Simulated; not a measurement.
# HBrCl (doublet): one geometry, many settings at distance Br1–H2 along a hydrogen transfer = 1.421 Å

Aim: run HBrCl (doublet) at one geometry under a spread of methods and options, and see what each costs and gives.

Method: the settings change from run to run; program: unnamed code, Gaussian basis.

15 further runs of the same task are left out: 14 that didn't finish, 1 set aside as unsound or not needed.

**1. What is computed**

The geometry derives from fragments relaxed apart (PBE0/def2-TZVP) and kept rigid, so it is no stationary point. A hydrogen atom is moved between rigid fragments. No spin-orbit coupling is included. The filled d shell of Br may be among the frozen orbitals whatever the setting's name suggests; the logs give the count.

3 atoms, charge 0, spin multiplicity 2.

Atoms are counted from 1 here; the program's logs count them from 0.

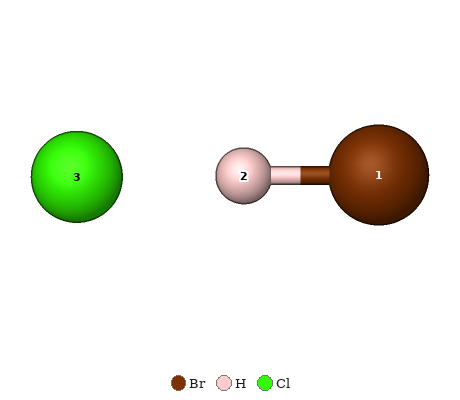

The structure; bromine brown, hydrogen pink, chlorine green; atoms are numbered from 1 in the order of the file.

As a file:

```
Br    0.0000    0.0000   -1.5332
H     0.0000    0.0000   -0.1126
Cl    0.0000    0.0000    1.6458
```

**2. CCSD(T) on UHF/cc-pVDZ**

Input file in.yaml:

```yaml
crystal:
  periodic: [false, false, false]
  atoms:
    - {symbol: Br, position_ang: [0.000000, 0.000000, -1.533200]}
    - {symbol: H, position_ang: [0.000000, 0.000000, -0.112600]}
    - {symbol: Cl, position_ang: [0.000000, 0.000000, 1.645800]}
basis:
  gaussian: {orbitals: cc-pVDZ}
magnetization: {spin_polarized: true, initial_magnetization: 1}
correlation: {method: ccsd_t, electrons: outside_noble_gas}
scf: {lower_state_search: off}
```

The run is started by

```
$ dft run in.yaml --threads 1 --pin off --events-out ev --progress --plain --max-ram 2393MiB
```

Output:

```text
Functional definition: HF
  name "HF"
  cite "Fock, Z. Phys. 61, 126 (1930) doi:10.1007/BF01340294"
  parent pbe
  exchange = exact_x
  correlation = 0
these checks for a lower state are left out or cut short: stability, starts, cluster_reference, orbital_swaps, neighbouring_geometries, increment
559 factors; integrals over basis functions are off by at most 1.4e-3 eV
mean field evaluation 1: about -82515.2488 eV, gradient 8.8e0 eV
mean field evaluation 2: about -82515.2499 eV, gradient 8.8e0 eV
mean field evaluation 4: about -82516.2205 eV, gradient 1.7e0 eV
mean field evaluation 8: about -82516.2886 eV, gradient 3.2e-3 eV
mean field -82516.28857576 eV, -3032.4176736098 hartree, gradient 1.9e-6 eV, S^2 0.769339; 0 other end points of the search recorded, 0 dependent functions left out
19 core orbitals not correlated: weight in the atoms' cores, before any rotation towards them, 1.000 or more for the frozen orbitals, at most 0.000 for the correlated occupied ones
reference -82516.28857576 eV, -3032.4176736098 hartree; 8, 7 occupied and 23, 24 virtual orbitals, 559 factors
second order -6.68649416 eV of doubles, -0.00000000 eV of singles
cycle   1  -7.33442211 eV  change   -6.5e-1 eV  update   5.3e-2
cycle   2  -7.51339926 eV  change   -1.8e-1 eV  update   1.8e-2
cycle   3  -7.53457075 eV  change   -2.1e-2 eV  update   7.9e-3
cycle   4  -7.53449541 eV  change    7.5e-5 eV  update   3.8e-3
cycle   5  -7.53462634 eV  change   -1.3e-4 eV  update   1.8e-3
cycle   6  -7.53477154 eV  change   -1.5e-4 eV  update   5.8e-4
cycle   7  -7.53486073 eV  change   -8.9e-5 eV  update   2.2e-4
cycle   8  -7.53486213 eV  change   -1.4e-6 eV  update   5.3e-5
cycle   9  -7.53485251 eV  change    9.6e-6 eV  update   1.3e-5
perturbative correction -0.11813723 eV, -0.0043414630 hartree
Total energy: -82523.94156550 eV, -3032.6989157953 hartree
Checks for a lower state left out: stability, starts, cluster_reference, orbital_swaps, neighbouring_geometries, increment
```

Wall time 0.93 s (1 thread of Intel Xeon 6975P-C, shared host).

From the report: ⟨S²⟩ of the determinant 0.769 (pure doublet: 0.75); correlation -7.6530 eV; T1 0.011; largest double amplitude 0.06.

**3. CISD/cc-pVDZ**

in.yaml, as its differences from that of step 2:

```diff
@@ -8,4 +8,4 @@
   gaussian: {orbitals: cc-pVDZ}
-magnetization: {spin_polarized: true, initial_magnetization: 1}
-correlation: {method: ccsd_t, electrons: outside_noble_gas}
+magnetization: {spin_polarized: false, initial_magnetization: 1}
+correlation: {active_space: {ras: {orbitals: [7, 1, 23], electrons: 15, max_holes: 2, max_particles: 2}, fixed_orbitals: true}}
 scf: {lower_state_search: off}
```

Launched as before.

Output:

```text
Functional definition: HF
  name "HF"
  cite "Fock, Z. Phys. 61, 126 (1930) doi:10.1007/BF01340294"
  parent pbe
  exchange = exact_x
  correlation = 0
these checks for a lower state are left out or cut short: stability, starts, cluster_reference, orbital_swaps, neighbouring_geometries, increment
559 factors; integrals over basis functions are off by at most 1.4e-3 eV
mean field evaluation 1: about -82515.2015 eV, gradient 1.0e1 eV
mean field evaluation 2: about -82515.2025 eV, gradient 1.0e1 eV
mean field evaluation 4: about -82516.0785 eV, gradient 1.6e0 eV
mean field evaluation 8: about -82516.1314 eV, gradient 2.9e-4 eV
mean field -82516.13135665 eV, -3032.4118959143 hartree, gradient 1.5e-6 eV, S^2 0.750000; 0 other end points of the search recorded, 0 dependent functions left out
reference -82516.13135665 eV, -3032.4118959143 hartree; 27, 26 occupied and 23, 24 virtual orbitals, 559 factors
state -82523.17602102 eV, -3032.6707825546 hartree
Total energy: -82523.17602102 eV, -3032.6707825546 hartree
Checks for a lower state left out: stability, starts, cluster_reference, orbital_swaps, neighbouring_geometries, increment
```

Run time: 2.1 s. Hardware: 1 thread of Intel Xeon 6975P-C, shared host.

From the report: 17,735 determinants.

**4. BCCD(T) on UHF/6-31G**

Input file in.yaml:

```yaml
crystal:
  periodic: [false, false, false]
  atoms:
    - {symbol: Br, position_ang: [0.000000, 0.000000, -1.533200]}
    - {symbol: H, position_ang: [0.000000, 0.000000, -0.112600]}
    - {symbol: Cl, position_ang: [0.000000, 0.000000, 1.645800]}
basis:
  gaussian: {orbitals: 6-31G}
magnetization: {spin_polarized: true, initial_magnetization: 1}
correlation: {method: bccd_t, electrons: valence, diis_vectors: 1}
scf: {lower_state_search: off}
```

Launched as before.

Output:

```text
Functional definition: HF
  name "HF"
  cite "Fock, Z. Phys. 61, 126 (1930) doi:10.1007/BF01340294"
  parent pbe
  exchange = exact_x
  correlation = 0
these checks for a lower state are left out or cut short: stability, starts, cluster_reference, orbital_swaps, neighbouring_geometries, increment
431 factors; integrals over basis functions are off by at most 6.3e-4 eV
mean field evaluation 1: about -82505.0430 eV, gradient 8.9e0 eV
mean field evaluation 2: about -82505.0455 eV, gradient 8.9e0 eV
mean field evaluation 4: about -82506.0923 eV, gradient 1.3e0 eV
mean field evaluation 8: about -82506.1348 eV, gradient 2.2e-3 eV
mean field -82506.13478120 eV, -3032.0445285424 hartree, gradient 2.2e-6 eV, S^2 0.766917; 0 other end points of the search recorded, 0 dependent functions left out
14 core orbitals not correlated: weight in the atoms' cores, before any rotation towards them, 1.000 or more for the frozen orbitals, at most 0.000 for the correlated occupied ones
reference -82506.13478120 eV, -3032.0445285424 hartree; 13, 12 occupied and 17, 18 virtual orbitals, 431 factors
second order -5.69438032 eV of doubles, -0.00000000 eV of singles
cycle   1  -5.72524739 eV  change   -3.1e-2 eV  update   4.7e-2
cycle   2  -5.88965502 eV  change   -1.6e-1 eV  update   1.9e-2
cycle   3  -5.88741078 eV  change    2.2e-3 eV  update   8.7e-3
cycle   4  -5.89710237 eV  change   -9.7e-3 eV  update   4.1e-3
cycle   5  -5.89288005 eV  change    4.2e-3 eV  update   2.2e-3
cycle   6  -5.89476025 eV  change   -1.9e-3 eV  update   1.1e-3
cycle   7  -5.89384371 eV  change    9.2e-4 eV  update   5.4e-4
cycle   8  -5.89432296 eV  change   -4.8e-4 eV  update   2.5e-4
cycle   9  -5.89410256 eV  change    2.2e-4 eV  update   1.2e-4
cycle  10  -5.89420184 eV  change   -9.9e-5 eV  update   5.1e-5
cycle  11  -5.89415314 eV  change    4.9e-5 eV  update   2.5e-5
cycle  12  -5.89417189 eV  change   -1.9e-5 eV  update   1.2e-5
perturbative correction -0.05670810 eV, -0.0020839844 hartree
Total energy: -82512.08566119 eV, -3032.2632193485 hartree
Checks for a lower state left out: stability, starts, cluster_reference, orbital_swaps, neighbouring_geometries, increment
```

Run time: 1.1 s. Hardware: 1 thread of Intel Xeon 6975P-C, shared host.

From the report: ⟨S²⟩ of the determinant 0.767 (pure doublet: 0.75); correlation -5.9509 eV; largest double amplitude 0.07.

**5. HF/aug-cc-pVDZ**

in.yaml, as its differences from that of step 4:

```diff
@@ -7,5 +7,5 @@
 basis:
-  gaussian: {orbitals: 6-31G}
+  gaussian: {orbitals: aug-cc-pVDZ}
 magnetization: {spin_polarized: true, initial_magnetization: 1}
-correlation: {method: bccd_t, electrons: valence, diis_vectors: 1}
-scf: {lower_state_search: off}
+hamiltonian: {xc: hf}
+output: {forces: true, orbitals: {seedname: orbitals}}
```

Same command.

Output:

```text
Functional definition: HF
  name "HF"
  cite "Fock, Z. Phys. 61, 126 (1930) doi:10.1007/BF01340294"
  parent pbe
  exchange = exact_x
  correlation = 0
744 factors; integrals over basis functions are off by at most 1.1e-3 eV
mean field evaluation 1: about -82515.4141 eV, gradient 8.4e0 eV
mean field evaluation 2: about -82515.4145 eV, gradient 8.4e0 eV
mean field evaluation 4: about -82516.3611 eV, gradient 1.7e0 eV
mean field evaluation 8: about -82516.4302 eV, gradient 4.2e-3 eV
mean field evaluation 16: about -82516.3627 eV, gradient 2.4e-1 eV
mean field evaluation 32: about -82514.8614 eV, gradient 1.4e1 eV
mean field evaluation 64: about -82516.3322 eV, gradient 1.1e-1 eV
mean field evaluation 96: about -82516.4302 eV, gradient 2.1e-3 eV
mean field -82516.43020198 eV, -3032.4228782777 hartree, gradient 7.6e-6 eV, S^2 0.770581; 5 other end points of the search recorded, 0 dependent functions left out
the calculation of the forces begins
reference -82516.43020198 eV, -3032.4228782777 hartree; 27, 26 occupied and 45, 46 virtual orbitals, 744 factors
Total energy: -82516.43020198 eV, -3032.4228782777 hartree
Atom 0 at     0.000000     0.000000    -1.533200 Å, force     0.000000    -0.000000    -0.921579 eV/Å
Atom 1 at     0.000000     0.000000    -0.112600 Å, force    -0.000000     0.000000    -0.417697 eV/Å
Atom 2 at     0.000000     0.000000     1.645800 Å, force     0.000000    -0.000000     1.339276 eV/Å
Dipole moment:     0.000000     0.000000     0.162612 e Å
```

Wall time 3.8 s (1 thread of Intel Xeon 6975P-C, shared host).

From the report: ⟨S²⟩ of the determinant 0.771 (pure doublet: 0.75).

**6. CCSDT on ROHF/cc-pVDZ**

Input file in.yaml:

```yaml
crystal:
  periodic: [false, false, false]
  atoms:
    - {symbol: Br, position_ang: [0.000000, 0.000000, -1.533200]}
    - {symbol: H, position_ang: [0.000000, 0.000000, -0.112600]}
    - {symbol: Cl, position_ang: [0.000000, 0.000000, 1.645800]}
basis:
  gaussian: {orbitals: cc-pVDZ}
magnetization: {spin_polarized: false, initial_magnetization: 1}
correlation: {method: ccsdt, electrons: outside_noble_gas}
```

Same command.

Output:

```text
Functional definition: HF
  name "HF"
  cite "Fock, Z. Phys. 61, 126 (1930) doi:10.1007/BF01340294"
  parent pbe
  exchange = exact_x
  correlation = 0
932 factors; integrals over basis functions are off by at most 1.6e-7 eV
mean field evaluation 1: about -82515.2009 eV, gradient 1.0e1 eV
mean field evaluation 2: about -82515.2024 eV, gradient 1.0e1 eV
mean field evaluation 4: about -82516.0791 eV, gradient 1.6e0 eV
mean field evaluation 8: about -82516.1314 eV, gradient 2.9e-4 eV
mean field evaluation 16: about -82516.1294 eV, gradient 1.5e-1 eV
mean field evaluation 32: about -82516.0429 eV, gradient 8.1e-3 eV
mean field evaluation 64: about -82516.0429 eV, gradient 2.1e-3 eV
mean field evaluation 96: about -82515.8397 eV, gradient 3.4e0 eV
mean field evaluation 128: about -82516.0429 eV, gradient 1.5e-3 eV
mean field evaluation 160: about -82516.1314 eV, gradient 6.2e-2 eV
mean field evaluation 192: about -82516.0427 eV, gradient 1.1e-1 eV
mean field -82516.13139343 eV, -3032.4118972659 hartree, gradient 1.4e-6 eV, S^2 0.750000; 9 other end points of the search recorded, 0 dependent functions left out
mean field evaluation 224: about -82516.2885 eV, gradient 1.2e-1 eV
mean field evaluation 256: about -82516.1554 eV, gradient 2.0e-2 eV
determinant -82516.13139343 eV, -3032.4118972659 hartree, with singles and doubles -82523.81972964 eV, -3032.6944384101 hartree
determinant -82516.04289044 eV, -3032.4086448411 hartree, with singles and doubles -82523.60742712 eV, -3032.6866364364 hartree
determinant -82514.48082173 eV, -3032.3512398745 hartree, with singles and doubles -82522.63658656 eV, -3032.6509587039 hartree
determinant -82516.13139343 eV, -3032.4118972659 hartree, with singles and doubles -82523.81980347 eV, -3032.6944411233 hartree
determinant -82516.04289044 eV, -3032.4086448411 hartree, with singles and doubles -82523.60846365 eV, -3032.6866745282 hartree
19 core orbitals not correlated: weight in the atoms' cores, before any rotation towards them, 1.000 or more for the frozen orbitals, at most 0.000 for the correlated occupied ones
reference -82516.13139343 eV, -3032.4118972659 hartree; 8, 7 occupied and 23, 24 virtual orbitals, 932 factors
second order -6.77465786 eV of doubles, -0.08853673 eV of singles
cycle   1  -7.49336105 eV  change   -6.3e-1 eV  update   6.0e-2
cycle   2  -7.76922346 eV  change   -2.8e-1 eV  update   2.3e-2
cycle   3  -7.82817333 eV  change   -5.9e-2 eV  update   1.4e-2
cycle   4  -7.82127508 eV  change    6.9e-3 eV  update   7.1e-3
cycle   5  -7.82371463 eV  change   -2.4e-3 eV  update   3.5e-3
cycle   6  -7.82384155 eV  change   -1.3e-4 eV  update   1.1e-3
cycle   7  -7.82383347 eV  change    8.1e-6 eV  update   3.3e-4
cycle   8  -7.82406152 eV  change   -2.3e-4 eV  update   1.4e-4
cycle   9  -7.82408464 eV  change   -2.3e-5 eV  update   5.0e-5
cycle  10  -7.82405698 eV  change    2.8e-5 eV  update   2.0e-5
cycle  11  -7.82406824 eV  change   -1.1e-5 eV  update   8.2e-6
cycle  12  -7.82407575 eV  change   -7.5e-6 eV  update   2.6e-6
cycle  13  -7.82407848 eV  change   -2.7e-6 eV  update   1.2e-6
cycle  14  -7.82407919 eV  change   -7.1e-7 eV  update   4.4e-7
Total energy: -82523.95547262 eV, -3032.6994268728 hartree
```

It took 11 s on 1 thread of Intel Xeon 6975P-C, shared host.

From the report: correlation -7.8241 eV; T1 0.018; largest double amplitude 0.07.

**7. CASSCF(3,4)/6-31G***

in.yaml, as its differences from that of step 6:

```diff
@@ -7,4 +7,8 @@
 basis:
-  gaussian: {orbitals: cc-pVDZ}
+  gaussian: {orbitals: "6-31G*"}
 magnetization: {spin_polarized: false, initial_magnetization: 1}
-correlation: {method: ccsdt, electrons: outside_noble_gas}
+hamiltonian: {pseudopotentials: {relativity: none}}
+correlation: {active_space: {window: {electrons: 3, orbitals: 4}, states: [{multiplicity: 2, weights: [1, 1]}]}}
+accuracy: high
+scf: {lower_state_search: off}
+output: {forces: true}
```

Launched as before.

Output:

```text
Functional definition: HF
  name "HF"
  cite "Fock, Z. Phys. 61, 126 (1930) doi:10.1007/BF01340294"
  parent pbe
  exchange = exact_x
  correlation = 0
these checks for a lower state are left out or cut short: stability, starts, cluster_reference, orbital_swaps, neighbouring_geometries, increment
882 factors; integrals over basis functions are off by at most 4.0e-9 eV
mean field evaluation 1: about -82506.6460 eV, gradient 1.1e1 eV
mean field evaluation 2: about -82506.6618 eV, gradient 1.1e1 eV
mean field evaluation 4: about -82507.6314 eV, gradient 1.7e0 eV
mean field evaluation 8: about -82507.6833 eV, gradient 2.3e-1 eV
mean field -82507.68359765 eV, -3032.1014464970 hartree, gradient 4.4e-8 eV, S^2 0.750000; 0 other end points of the search recorded, 0 dependent functions left out
reference -82507.68359765 eV, -3032.1014464970 hartree; 27, 26 occupied and 29, 30 virtual orbitals, 882 factors
state -82507.67042167 eV, -3032.1009622886 hartree
state -82506.05930813 eV, -3032.0417549581 hartree
the calculation of the forces begins
Total energy: -82506.86486490 eV, -3032.0713586234 hartree
Atom 0 at     0.000000     0.000000    -1.533200 Å, force    -0.000000    -0.000000    -3.167937 eV/Å
Atom 1 at     0.000000     0.000000    -0.112600 Å, force     0.000000    -0.000000     3.143988 eV/Å
Atom 2 at     0.000000     0.000000     1.645800 Å, force    -0.000000    -0.000000     0.023949 eV/Å
Dipole moment:     0.000000    -0.000000    -0.670819 e Å
Checks for a lower state left out: stability, starts, cluster_reference, orbital_swaps, neighbouring_geometries, increment
```

It took 1.8 s on 1 thread of Intel Xeon 6975P-C, shared host.

From the report: 24 determinants; active occupations (of the averaged states) 1.50, 1.46, 0.04, 0.00.

**8. MP2 on ROHF/cc-pVDZ**

Input file in.yaml:

```yaml
crystal:
  periodic: [false, false, false]
  atoms:
    - {symbol: Br, position_ang: [0.000000, 0.000000, -1.533200]}
    - {symbol: H, position_ang: [0.000000, 0.000000, -0.112600]}
    - {symbol: Cl, position_ang: [0.000000, 0.000000, 1.645800]}
basis:
  gaussian: {orbitals: cc-pVDZ, fitting: {mean_field: def2-universal-jkfit}}
magnetization: {spin_polarized: false, initial_magnetization: 1}
correlation: {method: mp2, electrons: outside_noble_gas}
output: {forces: true}
```

Launched as before.

Output:

```text
Functional definition: HF
  name "HF"
  cite "Fock, Z. Phys. 61, 126 (1930) doi:10.1007/BF01340294"
  parent pbe
  exchange = exact_x
  correlation = 0
412 factors; integrals over basis functions are off by at most 1.9e-1 eV
mean field evaluation 1: about -82515.2012 eV, gradient 1.0e1 eV
mean field evaluation 2: about -82515.9255 eV, gradient 4.9e0 eV
mean field evaluation 4: about -82516.1262 eV, gradient 5.7e-1 eV
mean field evaluation 8: about -82511.4768 eV, gradient 2.8e1 eV
mean field evaluation 16: about -82515.7905 eV, gradient 4.7e0 eV
mean field evaluation 32: about -82516.0886 eV, gradient 1.6e-1 eV
mean field -82516.12958278 eV, -3032.4118307257 hartree, gradient 1.3e-6 eV, S^2 0.750000; 8 other end points of the search recorded, 0 dependent functions left out
mean field evaluation 64: about -82516.2773 eV, gradient 5.6e-1 eV
mean field evaluation 96: about -82516.1338 eV, gradient 1.7e0 eV
19 core orbitals not correlated: weight in the atoms' cores, before any rotation towards them, 1.000 or more for the frozen orbitals, at most 0.000 for the correlated occupied ones
reference -82516.12958278 eV, -3032.4118307257 hartree; 8, 7 occupied and 23, 24 virtual orbitals, 412 factors
second order -6.77332508 eV of doubles, -0.08854146 eV of singles
the calculation of the forces begins
Total energy: -82522.99144932 eV, -3032.6639996698 hartree
Atom 0 at     0.000000     0.000000    -1.533200 Å, force     0.000000    -0.000000    -1.109532 eV/Å
Atom 1 at     0.000000     0.000000    -0.112600 Å, force    -0.000000    -0.000000     0.459799 eV/Å
Atom 2 at     0.000000     0.000000     1.645800 Å, force    -0.000000     0.000000     0.649733 eV/Å
Dipole moment:    -0.000000     0.000000     0.122958 e Å
```

Wall time 7.5 s (1 thread of Intel Xeon 6975P-C, shared host).

**9. CISD/cc-pVDZ**

Input file in.yaml:

```yaml
crystal:
  periodic: [false, false, false]
  atoms:
    - {symbol: Br, position_ang: [0.000000, 0.000000, -1.533200]}
    - {symbol: H, position_ang: [0.000000, 0.000000, -0.112600]}
    - {symbol: Cl, position_ang: [0.000000, 0.000000, 1.645800]}
basis:
  gaussian: {orbitals: cc-pVDZ}
magnetization: {spin_polarized: false, initial_magnetization: 1}
correlation: {active_space: {ras: {orbitals: [12, 1, 23], electrons: 25, max_holes: 2, max_particles: 2}, fixed_orbitals: true}}
accuracy: high
```

Same command.

Output:

```text
Functional definition: HF
  name "HF"
  cite "Fock, Z. Phys. 61, 126 (1930) doi:10.1007/BF01340294"
  parent pbe
  exchange = exact_x
  correlation = 0
939 factors; integrals over basis functions are off by at most 4.9e-9 eV
mean field evaluation 1: about -82515.1979 eV, gradient 1.0e1 eV
mean field evaluation 2: about -82515.2019 eV, gradient 1.0e1 eV
mean field evaluation 4: about -82516.0792 eV, gradient 1.6e0 eV
mean field evaluation 8: about -82516.1314 eV, gradient 2.9e-4 eV
mean field evaluation 16: about -82515.2684 eV, gradient 3.0e0 eV
mean field evaluation 32: about -82516.0429 eV, gradient 7.1e-9 eV
mean field evaluation 64: about -82516.0429 eV, gradient 2.1e-3 eV
mean field -82516.13139347 eV, -3032.4118972674 hartree, gradient 1.2e-8 eV, S^2 0.750000; 8 other end points of the search recorded, 0 dependent functions left out
reference -82516.13139347 eV, -3032.4118972674 hartree; 27, 26 occupied and 23, 24 virtual orbitals, 939 factors
state -82523.46576175 eV, -3032.6814303302 hartree
Total energy: -82523.46576175 eV, -3032.6814303302 hartree
```

Wall time 15 s (1 thread of Intel Xeon 6975P-C, shared host).

From the report: 50,384 determinants.

**10. The runs in one table**

Where basis and cores are those of an earlier UCCSDT(Q)/cc-pVDZ run (-82523.9680 eV), and the state is the same kind, the miss against it is given.

```
                                      level         correlated  functions  energy (eV)  from UCCSDT(Q) (meV)    time
                     CCSD(T) on UHF/cc-pVDZ  outside noble gas         50  -82523.9416                  26.4  0.93 s
                               CISD/cc-pVDZ  outside noble gas         50  -82523.1760                 792.0   2.1 s
                       BCCD(T) on UHF/6-31G            valence         44  -82512.0857                         1.1 s
                             HF/aug-cc-pVDZ                            72  -82516.4302                         3.8 s
                      CCSDT on ROHF/cc-pVDZ  outside noble gas         50  -82523.9555                  12.5    11 s
CASSCF(3,4)/6-31G* (mean of several states)                            56  -82506.8649                         1.8 s
                        MP2 on ROHF/cc-pVDZ  outside noble gas         50  -82522.9914                 976.6   7.5 s
                               CISD/cc-pVDZ            valence         50  -82523.4658                          15 s
```

**11. Summary of results**

| quantity | value |
| --- | --- |
| runs | 8 |
| quickest | CCSD(T) on UHF/cc-pVDZ, 0.93 s |
| slowest | CISD/cc-pVDZ, 15 s |

What this shows: Total energies in different bases, with other cores or another treatment of relativity can't be set against each other. CISD/cc-pVDZ took 16 times as long as CCSD(T) on UHF/cc-pVDZ; the jobs differ in more than the method. Among the correlated runs with a miss given, it spans +13 to +977 meV.
